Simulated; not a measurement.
**WS₂: geometry relaxation (part 1 of 2)**

System: WS₂ (C2/m, 6 atoms in the cell).
Method: DFT PBEsol, scalar-relativistic, plane waves, PAW, no spin polarisation.

The structure was made by swapping elements on the sites of another compound; it need not be a known phase. It belongs to a series of runs on one base structure; here: P -> S on all its sites, cell and atoms relaxed. Figures and captions count atoms from 1; the log counts them from 0 in places.

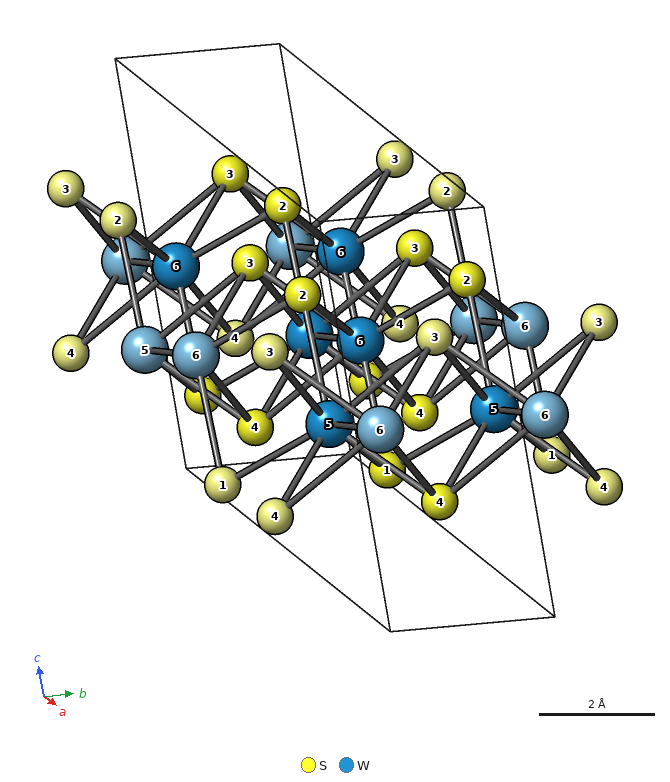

*The structure as given in the input (ball-and-stick view of the cell 2 times as large as that of the calculation, set on its symmetry axes, seen slightly off an axis; neighbours outside the cell are drawn fainter; atoms are numbered from 1 in the order of the input). An atom can appear more than once, as a periodic image.*

Input
```yaml
crystal:
  lattice:
    - [6.5983819221, -1.5109899079, 0.2199109649]
    - [6.5983819221, 1.5109899079, 0.2199109649]
    - [-5.3444974903, 0.0, 5.2277353775]
  atoms:
    - { symbol: S, position: [0.1670073647, 0.1670073647, 0.0896987935] }
    - { symbol: S, position: [0.8329926353, 0.8329926353, 0.9103012065] }
    - { symbol: S, position: [0.5664989651, 0.5664989651, 0.4058710673] }
    - { symbol: S, position: [0.4335010349, 0.4335010349, 0.5941289327] }
    - { symbol: W, position: [0.8578896657, 0.8578896657, 0.2656160134] }
    - { symbol: W, position: [0.1421103343, 0.1421103343, 0.7343839866] }
basis:
  ecutwfc: 420
kpoints:
  mp_grid: { grid: [12, 12, 8] }
hamiltonian:
  xc: pbesol
scf:
  occupations: { method: gaussian, width: 0.1 }
output:
  forces: true
  stress: true
  eigenvalues: true
  write_density: true
  write_potential: true
  elf: true
  volumetric_format: npy
relax:
  adjacent_minimum: "off"
  f_tol: 0.01
  max_steps: 60
  cell: { stress_tol: 0.1 }
```

Hardware: 1 thread of Arm Neoverse V2, 24 GiB of memory available, shared host.

Launch command:
```bash
dft run input.yaml --threads 1 --pin off --max-ram 2560MiB --backend cpu --events-out ev --progress --plain --runs-dir out
```

What the program printed
```
basis.fft_grid_basis auto: the FFT boxes are laid along the combinations [[1, -1, 0], [0, 1, 0], [1, 0, 1]] of the cell's own vectors, 3.022, 6.773 and 5.791 Å long. The dense box has 24×48×40 points. Along the cell's own vectors, as sized, it would have 48×48×50, 2.50 times as many. Of the 4 symmetry operations that the crystal satisfies within crystal.symmetry.tolerance (time reversal apart; of a slab, those that keep its plane) the dense box along the cell's own vectors carries 4, and the one as laid loses 2 of those. basis.fft_grid_basis: typed keeps the cell's own vectors: state it where this run's energies or levels are differenced outside the engine with another run's, or held beside a run that keeps those vectors. Those combinations have planes normal to reciprocal vector 3, as the cell's own vectors have. Each planar average written beside output.write_density, output.write_potential has a row for each plane of the box: 40. The volumetric files lie along those combinations, not along the cell's own vectors: a cube or XSF file states them, and fields.json those of NumPy files.
Engine: dft, aarch64-unknown-linux-gnu
Pseudopotentials: kind: paw
Pseudopotential: S, paw, valence charge 6, recommended cutoff 420 eV (normal), S.paw
Pseudopotential: W, paw, valence charge 14, recommended cutoff 420 eV (normal), W.paw
Functional definition: PBEsol
  exchange = pbesol_x
  correlation = pbesol_c
Crystal: 6 atoms, lattice volume = 107.794 Å³
Basis set: ecut = 420 eV, 2091 PW (Γ), FFT grids on a1−a2, a2, a1+a3, exchange–correlation on 48×96×80 points (8 copies of the dense FFT grid, shifted against one another)
Bands: 32, of which v1, the nominal top of the filled ones, is band 26 counted from 1 (25 counted from 0)
Symmetry: 4 space group operations
Space group: C2/m (ITA 12), of the structure as read, at distance tolerance 4.8e-5 Å
k-points: 320 of 1152
Non-local potential: S, projectors of the file, l = 0: 2, l = 1: 2, l = 2: 2
Non-local potential: W, projectors of the file, l = 0: 3, l = 1: 2, l = 2: 2, l = 3: 1
PAW form: soft (Blöchl's): semilocal exchange-correlation on the pseudo side does not see the compensation charge
PAW frozen core: S, regenerated for the run's functional, and the local potential with it (the file was generated under x = pbe(κ = 0.804, μ = 0.2195149727645171), c = pbe(β = 0.06672455060314922))
PAW frozen core: W, regenerated for the run's functional, and the local potential with it (the file was generated under x = pbe(κ = 0.804, μ = 0.2195149727645171), c = pbe(β = 0.06672455060314922))
PAW one-centre angular grid: S, 110 points (default); XC on 64 Gauss nodes
PAW one-centre angular grid: W, 590 points (default); XC on 64 Gauss nodes
Initial density: superposition of atomic densities (neutral atoms: chi_scale 0, normalization atom), corrected by the library's trained network
Initial wavefunctions: pseudopotential atomic-orbital guess
Functional: x = pbesol(κ = 0.804, μ = 0.12345679012345678), c = pbesol(β = 0.046)
SCF iter   1: F=—  HF=-24056.070700 eV  |F-HF|=—  |Δ(HF+E_count)|=         —  Δρ=1.02e-2  dr2=1.71e-1  ethr=1.77e-3  ⟨swp⟩=6.5  Hψ=47766  notcnv=0
preconditioner: auto → LDOS  [metal: Δε(μ)=0.005 eV  Ē_g=8.232 eV  σ=0.100 eV  W_gap=0.03  n_scr=24 (ndim 8)  ℏωp=21.5 eV  f_vac=0.033  D(μ)=1.94/eV (n_scr^D=8)  β→1.0]
SCF iter   2: F=—  HF=-24056.068045 eV  |F-HF|=—  |Δ(HF+E_count)|=   2.65e-3  Δρ=6.65e-3  dr2=1.23e-1  ethr=3.30e-4  ⟨swp⟩=2.3  Hψ=19744  notcnv=0  defer=378
SCF iter   3: F=—  HF=-24056.043185 eV  |F-HF|=—  |Δ(HF+E_count)|=   2.49e-2  Δρ=1.42e-3  dr2=5.55e-3  ethr=2.36e-4  ⟨swp⟩=2.0  Hψ=15940  notcnv=0  defer=378
SCF iter   4: F=—  HF=-24056.041960 eV  |F-HF|=—  |Δ(HF+E_count)|=   1.23e-3  Δρ=3.21e-4  dr2=1.14e-4  ethr=1.07e-5  ⟨swp⟩=2.0  Hψ=15676  notcnv=0  defer=378
SCF iter   5: F=—  HF=-24056.041952 eV  |F-HF|=—  |Δ(HF+E_count)|=   8.45e-6  Δρ=7.66e-5  dr2=5.17e-6  ethr=2.19e-7  ⟨swp⟩=2.1  Hψ=16008  notcnv=0  defer=378
SCF iter   6: F=—  HF=-24056.041944 eV  |F-HF|=—  |Δ(HF+E_count)|=   7.55e-6  Δρ=2.39e-5  dr2=1.02e-6  ethr=9.94e-9  ⟨swp⟩=2.0  Hψ=15284  notcnv=0  defer=340
SCF iter   7: F=-24056.041944 eV  HF=-24056.041944 eV  |F-HF|=2.80e-8  |Δ(HF+E_count)|=   6.83e-8  Δρ=8.20e-6  dr2=4.16e-8  ethr=1.92e-10  ⟨swp⟩=13.3  Hψ=86721  notcnv=0
SCF 1 converged in 7 iterations: F = -24056.041944 eV  dr2 = 4.16e-8
  greatest PAW one-centre occupation: 1.000 electrons in one spin orbital (limit 2), on the W atom at site 5 (counted from 0), in its partial waves of l = 0
relax step   1: F+E_penalty+E_count = -24056.04194399 eV  Δ(F+E_penalty+E_count) = +0.000e0 eV  max|allowed force component| = 2.158e-2 eV/Å  Δτ_max = 0.0000 Å  P = +0.058 GPa  Ω = 107.794 Å³  (7 SCF iters, dr2 threshold 1.00e-7 eV, accepted)
Crystal: 6 atoms, lattice volume = 107.729 Å³
Basis set: ecut = 420 eV, 2089 PW (Γ), FFT grids on a1−a2, a2, a1+a3, exchange–correlation on 48×96×80 points (8 copies of the dense FFT grid, shifted against one another)
Initial density: handed on by an earlier stage of this run
Initial wavefunctions: those handed on with the density
iter 1 solved again at ethr=1.73e-7 eV; its pass at ethr=3.10e-3 eV (dr2=9.00e-5 eV) is discarded
SCF iter   1: F=—  HF=-24056.042201 eV  |F-HF|=—  |Δ(HF+E_count)|=         —  Δρ=3.36e-4  dr2=7.93e-5  ethr=1.73e-7  ⟨swp⟩=3.0  Hψ=55807  notcnv=0
preconditioner: auto → LDOS  [metal: Δε(μ)=0.003 eV  Ē_g=8.279 eV  σ=0.100 eV  W_gap=0.02  n_scr=24 (ndim 8)  ℏωp=21.5 eV  f_vac=0.028  D(μ)=1.96/eV (n_scr^D=8)  β→1.0]
SCF iter   2: F=—  HF=-24056.042192 eV  |F-HF|=—  |Δ(HF+E_count)|=   9.65e-6  Δρ=1.27e-4  dr2=4.97e-5  ethr=1.52e-7  ⟨swp⟩=2.0  Hψ=15749  notcnv=0
SCF iter   3: F=—  HF=-24056.042183 eV  |F-HF|=—  |Δ(HF+E_count)|=   8.85e-6  Δρ=4.34e-5  dr2=6.23e-6  ethr=9.55e-8  ⟨swp⟩=2.0  Hψ=14755  notcnv=0
SCF iter   4: F=—  HF=-24056.042181 eV  |F-HF|=—  |Δ(HF+E_count)|=   1.33e-6  Δρ=8.62e-6  dr2=1.61e-7  ethr=1.20e-8  ⟨swp⟩=2.0  Hψ=15290  notcnv=0
SCF iter   5: F=-24056.042181 eV  HF=-24056.042181 eV  |F-HF|=5.83e-9  |Δ(HF+E_count)|=   2.94e-8  Δρ=2.38e-6  dr2=9.26e-9  ethr=1.71e-10  ⟨swp⟩=11.2  Hψ=78006  notcnv=0
SCF 2 converged in 5 iterations: F = -24056.042181 eV  dr2 = 9.26e-9
relax step   2: F+E_penalty+E_count = -24056.04218139 eV  Δ(F+E_penalty+E_count) = -2.374e-4 eV  max|allowed force component| = 1.748e-2 eV/Å  Δτ_max = 0.0061 Å  P = -0.035 GPa  Ω = 107.729 Å³  energy of the carried Pulay correction = +9.574e-6 eV  (5 SCF iters, dr2 threshold 8.88e-8 eV, accepted)
Crystal: 6 atoms, lattice volume = 107.749 Å³
iter 1 solved again at ethr=8.66e-8 eV; its pass at ethr=3.10e-3 eV (dr2=4.50e-5 eV) is discarded
SCF iter   1: F=—  HF=-24056.042317 eV  |F-HF|=—  |Δ(HF+E_count)|=         —  Δρ=2.54e-4  dr2=4.40e-5  ethr=8.66e-8  ⟨swp⟩=3.0  Hψ=56335  notcnv=0
preconditioner: auto → LDOS  [metal: Δε(μ)=0.001 eV  Ē_g=8.280 eV  σ=0.100 eV  W_gap=0.01  n_scr=24 (ndim 8)  ℏωp=21.5 eV  f_vac=0.028  D(μ)=1.95/eV (n_scr^D=8)  β→1.0]
SCF iter   2: F=—  HF=-24056.042311 eV  |F-HF|=—  |Δ(HF+E_count)|=   5.51e-6  Δρ=1.01e-4  dr2=2.50e-5  ethr=8.46e-8  ⟨swp⟩=2.2  Hψ=17605  notcnv=0
SCF iter   3: F=—  HF=-24056.042305 eV  |F-HF|=—  |Δ(HF+E_count)|=   6.54e-6  Δρ=3.56e-5  dr2=4.34e-6  ethr=4.80e-8  ⟨swp⟩=2.0  Hψ=16829  notcnv=0
SCF iter   4: F=—  HF=-24056.042303 eV  |F-HF|=—  |Δ(HF+E_count)|=   1.11e-6  Δρ=7.51e-6  dr2=1.11e-7  ethr=8.35e-9  ⟨swp⟩=2.0  Hψ=14738  notcnv=0
SCF iter   5: F=-24056.042303 eV  HF=-24056.042303 eV  |F-HF|=2.57e-9  |Δ(HF+E_count)|=   2.66e-8  Δρ=1.71e-6  dr2=4.32e-9  ethr=9.06e-11  ⟨swp⟩=11.0  Hψ=76869  notcnv=0
SCF 3 converged in 5 iterations: F = -24056.042303 eV  dr2 = 4.32e-9
relax step   3: F+E_penalty+E_count = -24056.04230344 eV  Δ(F+E_penalty+E_count) = -1.221e-4 eV  max|allowed force component| = 9.997e-3 eV/Å  Δτ_max = 0.0031 Å  P = -0.053 GPa  Ω = 107.749 Å³  energy of the carried Pulay correction = +6.612e-6 eV  (5 SCF iters, dr2 threshold 4.71e-8 eV, accepted)
Initial wavefunctions: pseudopotential atomic-orbital guess (no wavefunctions were taken with the density)
iter 1 solved again at ethr=3.31e-7 eV; its pass at ethr=3.10e-3 eV (dr2=1.72e-4 eV) is discarded
SCF iter   1: F=—  HF=-24056.042295 eV  |F-HF|=—  |Δ(HF+E_count)|=         —  Δρ=2.16e-5  dr2=2.05e-8  ethr=3.31e-7  ⟨swp⟩=3.8  Hψ=75747  notcnv=0
eigensolver tolerance schedule: the retry pair's looser diagonalisation over-reported the residual by 8384.23 of it (diagonalisation noise at 8.46 of the residual, at the tolerance the schedule requests for it); recorded, not acted on — ethr = c·dr2/N_el stays at c = 1.0e-1
preconditioner: auto → LDOS  [metal: Δε(μ)=0.001 eV  Ē_g=8.279 eV  σ=0.100 eV  W_gap=0.00  n_scr=24 (ndim 8)  ℏωp=21.5 eV  f_vac=0.028  D(μ)=1.95/eV (n_scr^D=8)  β→1.0]
SCF iter   2: F=—  HF=-24056.042297 eV  |F-HF|=—  |Δ(HF+E_count)|=   2.18e-6  Δρ=2.40e-6  dr2=2.33e-8  ethr=3.94e-11  ⟨swp⟩=3.8  Hψ=28254  notcnv=0
SCF iter   3: F=—  HF=-24056.042297 eV  |F-HF|=—  |Δ(HF+E_count)|=   4.42e-9  Δρ=1.09e-6  dr2=3.65e-9  ethr=3.94e-11  ⟨swp⟩=2.0  Hψ=15158  notcnv=0
SCF iter   4: F=-24056.042297 eV  HF=-24056.042297 eV  |F-HF|=1.09e-10  |Δ(HF+E_count)|=  7.60e-10  Δρ=2.37e-7  dr2=1.18e-10  ethr=1.00e-12  ⟨swp⟩=7.3  Hψ=69691  notcnv=0
SCF 4 converged in 4 iterations: F = -24056.042297 eV  dr2 = 1.18e-10
relax step   4: F+E_penalty+E_count = -24056.04229740 eV  Δ(F+E_penalty+E_count) = +6.048e-6 eV  max|allowed force component| = 1.000e-2 eV/Å  Δτ_max = 0.0000 Å  P = -0.053 GPa  Ω = 107.749 Å³  stress off target by 9.65e-2 GPa  SCF on the basis re-selected at this cell (its energy is not comparable with the rows above)  (4 SCF iters)
basis re-selected at this cell: Δ(F+E_penalty+E_count) = +6.048e-6 eV, ΔP = -0.000 GPa vs the last step (what re-selecting the basis moved, of the pressure what is left beyond the Pulay correction that the steps carried, after the strain that the cell walked since its last selection, with what the two solves' SCF thresholds leave and, on support functions, any second-order correction that the steps lacked; it is no measure of the basis error at this ecutwfc). This SCF's stress stands 9.65e-2 GPa from its target on what of the cell is left free (relax.cell.stress_tol is 1.00e-1 GPa) and its largest allowed force component is 1.00e-2 eV/Å (relax.f_tol is 1.00e-2 eV/Å): not within both, so this SCF does not close the relaxation
iter 1 solved again at ethr=6.07e-8 eV; its pass at ethr=3.10e-3 eV (dr2=3.16e-5 eV) is discarded
SCF iter   1: F=—  HF=-24056.042213 eV  |F-HF|=—  |Δ(HF+E_count)|=         —  Δρ=1.98e-4  dr2=3.12e-5  ethr=6.07e-8  ⟨swp⟩=3.4  Hψ=51332  notcnv=0
preconditioner: auto → LDOS  [metal: Δε(μ)=0.010 eV  Ē_g=8.286 eV  σ=0.100 eV  W_gap=0.06  n_scr=24 (ndim 8)  ℏωp=21.5 eV  f_vac=0.029  D(μ)=1.95/eV (n_scr^D=8)  β→1.0]
SCF iter   2: F=—  HF=-24056.042206 eV  |F-HF|=—  |Δ(HF+E_count)|=   7.15e-6  Δρ=6.54e-5  dr2=6.44e-6  ethr=5.99e-8  ⟨swp⟩=2.0  Hψ=15904  notcnv=0
SCF iter   3: F=—  HF=-24056.042206 eV  |F-HF|=—  |Δ(HF+E_count)|=   4.11e-8  Δρ=2.22e-5  dr2=1.32e-6  ethr=1.24e-8  ⟨swp⟩=2.1  Hψ=16566  notcnv=0
SCF iter   4: F=—  HF=-24056.042205 eV  |F-HF|=—  |Δ(HF+E_count)|=   1.07e-6  Δρ=4.78e-6  dr2=2.96e-8  ethr=2.54e-9  ⟨swp⟩=2.0  Hψ=14817  notcnv=0
SCF iter   5: F=-24056.042205 eV  HF=-24056.042205 eV  |F-HF|=4.04e-10  |Δ(HF+E_count)|=   7.67e-9  Δρ=1.29e-6  dr2=1.69e-9  ethr=1.20e-11  ⟨swp⟩=9.5  Hψ=70478  notcnv=0
SCF 5 converged in 5 iterations: F = -24056.042205 eV  dr2 = 1.69e-9
relax step   5: F+E_penalty+E_count = -24056.04220497 eV  Δ(F+E_penalty+E_count) = +9.243e-5 eV  max|allowed force component| = 3.449e-2 eV/Å  Δτ_max = 0.0030 Å  P = +0.149 GPa  Ω = 107.749 Å³  (5 SCF iters, dr2 threshold 6.25e-9 eV, rejected (line search))
iter 1 solved again at ethr=2.12e-8 eV; its pass at ethr=3.10e-3 eV (dr2=1.10e-5 eV) is discarded
SCF iter   1: F=—  HF=-24056.042320 eV  |F-HF|=—  |Δ(HF+E_count)|=         —  Δρ=1.12e-4  dr2=1.07e-5  ethr=2.12e-8  ⟨swp⟩=3.3  Hψ=51013  notcnv=0
preconditioner: auto → LDOS  [metal: Δε(μ)=0.009 eV  Ē_g=8.282 eV  σ=0.100 eV  W_gap=0.05  n_scr=24 (ndim 8)  ℏωp=21.5 eV  f_vac=0.029  D(μ)=1.95/eV (n_scr^D=8)  β→1.0]
SCF iter   2: F=—  HF=-24056.042317 eV  |F-HF|=—  |Δ(HF+E_count)|=   2.87e-6  Δρ=3.84e-5  dr2=1.75e-6  ethr=2.06e-8  ⟨swp⟩=2.0  Hψ=15948  notcnv=0
SCF iter   3: F=—  HF=-24056.042316 eV  |F-HF|=—  |Δ(HF+E_count)|=   1.00e-6  Δρ=9.13e-6  dr2=1.39e-7  ethr=3.36e-9  ⟨swp⟩=2.2  Hψ=16356  notcnv=0
SCF iter   4: F=—  HF=-24056.042316 eV  |F-HF|=—  |Δ(HF+E_count)|=   3.67e-8  Δρ=2.09e-6  dr2=9.98e-9  ethr=2.67e-10  ⟨swp⟩=2.0  Hψ=15796  notcnv=0
SCF iter   5: F=—  HF=-24056.042316 eV  |F-HF|=—  |Δ(HF+E_count)|=   2.24e-9  Δρ=7.08e-7  dr2=7.86e-10  ethr=1.92e-11  ⟨swp⟩=2.0  Hψ=15126  notcnv=0
SCF iter   6: F=-24056.042316 eV  HF=-24056.042316 eV  |F-HF|=1.09e-11  |Δ(HF+E_count)|=  1.09e-10  Δρ=1.99e-7  dr2=2.69e-11  ethr=1.00e-12  ⟨swp⟩=7.7  Hψ=56699  notcnv=0
SCF 6 converged in 6 iterations: F = -24056.042316 eV  dr2 = 2.69e-11
relax step   6: F+E_penalty+E_count = -24056.04231565 eV  Δ(F+E_penalty+E_count) = -1.825e-5 eV  max|allowed force component| = 8.024e-3 eV/Å  Δτ_max = 0.0014 Å  P = +0.022 GPa  Ω = 107.749 Å³  (6 SCF iters, accepted)
Crystal: 6 atoms, lattice volume = 107.728 Å³
iter 1 solved again at ethr=3.07e-7 eV; its pass at ethr=3.10e-3 eV (dr2=1.60e-4 eV) is discarded
SCF iter   1: F=—  HF=-24056.042487 eV  |F-HF|=—  |Δ(HF+E_count)|=         —  Δρ=4.92e-4  dr2=1.35e-4  ethr=3.07e-7  ⟨swp⟩=3.0  Hψ=57467  notcnv=0
preconditioner: auto → LDOS  [metal: Δε(μ)=0.001 eV  Ē_g=8.283 eV  σ=0.100 eV  W_gap=0.00  n_scr=24 (ndim 8)  ℏωp=21.5 eV  f_vac=0.029  D(μ)=1.94/eV (n_scr^D=8)  β→1.0]
SCF iter   2: F=—  HF=-24056.042461 eV  |F-HF|=—  |Δ(HF+E_count)|=   2.60e-5  Δρ=1.33e-4  dr2=2.47e-5  ethr=2.60e-7  ⟨swp⟩=2.0  Hψ=16003  notcnv=0
SCF iter   3: F=—  HF=-24056.042462 eV  |F-HF|=—  |Δ(HF+E_count)|=   1.19e-6  Δρ=3.47e-5  dr2=2.98e-6  ethr=4.76e-8  ⟨swp⟩=2.0  Hψ=15693  notcnv=0
SCF iter   4: F=—  HF=-24056.042463 eV  |F-HF|=—  |Δ(HF+E_count)|=   4.68e-7  Δρ=8.38e-6  dr2=1.36e-7  ethr=5.73e-9  ⟨swp⟩=2.0  Hψ=14742  notcnv=0
SCF iter   5: F=—  HF=-24056.042463 eV  |F-HF|=—  |Δ(HF+E_count)|=   3.65e-8  Δρ=1.91e-6  dr2=4.00e-9  ethr=2.61e-10  ⟨swp⟩=2.0  Hψ=15727  notcnv=0
SCF iter   6: F=—  HF=-24056.042463 eV  |F-HF|=—  |Δ(HF+E_count)|=  6.55e-11  Δρ=5.66e-7  dr2=4.94e-10  ethr=7.68e-12  ⟨swp⟩=2.0  Hψ=15998  notcnv=0
SCF iter   7: F=-24056.042463 eV  HF=-24056.042463 eV  |F-HF|=3.64e-12  |Δ(HF+E_count)|=  9.82e-11  Δρ=1.92e-7  dr2=3.11e-11  ethr=1.00e-12  ⟨swp⟩=7.7  Hψ=57736  notcnv=0
SCF 7 converged in 7 iterations: F = -24056.042463 eV  dr2 = 3.11e-11
relax step   7: F+E_penalty+E_count = -24056.04246284 eV  Δ(F+E_penalty+E_count) = -1.472e-4 eV  max|allowed force component| = 8.635e-3 eV/Å  Δτ_max = 0.0070 Å  P = +0.042 GPa  Ω = 107.728 Å³  energy of the carried Pulay correction = +4.399e-6 eV  (7 SCF iters, accepted)
iter 1 solved again at ethr=3.34e-7 eV; its pass at ethr=3.10e-3 eV (dr2=1.74e-4 eV) is discarded
SCF iter   1: F=—  HF=-24056.042448 eV  |F-HF|=—  |Δ(HF+E_count)|=         —  Δρ=2.48e-5  dr2=1.79e-8  ethr=3.34e-7  ⟨swp⟩=3.8  Hψ=75786  notcnv=0
eigensolver tolerance schedule: the retry pair's looser diagonalisation over-reported the residual by 9732.64 of it (diagonalisation noise at an unbounded share of the residual, at the tolerance the schedule requests for it); recorded, not acted on — ethr = c·dr2/N_el stays at c = 1.0e-1
preconditioner: auto → LDOS  [metal: Δε(μ)=0.001 eV  Ē_g=8.284 eV  σ=0.100 eV  W_gap=0.01  n_scr=24 (ndim 8)  ℏωp=21.5 eV  f_vac=0.029  D(μ)=1.94/eV (n_scr^D=8)  β→1.0]
SCF iter   2: F=—  HF=-24056.042459 eV  |F-HF|=—  |Δ(HF+E_count)|=   1.15e-5  Δρ=1.66e-6  dr2=8.38e-9  ethr=3.43e-11  ⟨swp⟩=3.8  Hψ=28378  notcnv=0
SCF iter   3: F=—  HF=-24056.042459 eV  |F-HF|=—  |Δ(HF+E_count)|=   3.19e-9  Δρ=1.02e-6  dr2=2.81e-9  ethr=1.61e-11  ⟨swp⟩=2.4  Hψ=17845  notcnv=0
SCF iter   4: F=-24056.042459 eV  HF=-24056.042459 eV  |F-HF|=5.09e-11  |Δ(HF+E_count)|=   1.07e-9  Δρ=2.89e-7  dr2=1.56e-10  ethr=1.00e-12  ⟨swp⟩=7.5  Hψ=68443  notcnv=0
SCF 8 converged in 4 iterations: F = -24056.042459 eV  dr2 = 1.56e-10
relax step   8: F+E_penalty+E_count = -24056.04245914 eV  Δ(F+E_penalty+E_count) = +3.693e-6 eV  max|allowed force component| = 8.632e-3 eV/Å  Δτ_max = 0.0000 Å  P = +0.042 GPa  Ω = 107.728 Å³  stress off target by 5.70e-2 GPa  SCF on the basis re-selected at this cell (its energy is not comparable with the rows above)  (4 SCF iters)
```

The PBEsol cell relaxation behind this (6 atoms in its input) took 8.4 min of wall time on one thread of Arm Neoverse V2. The machine was shared with other jobs. The program was a development build.
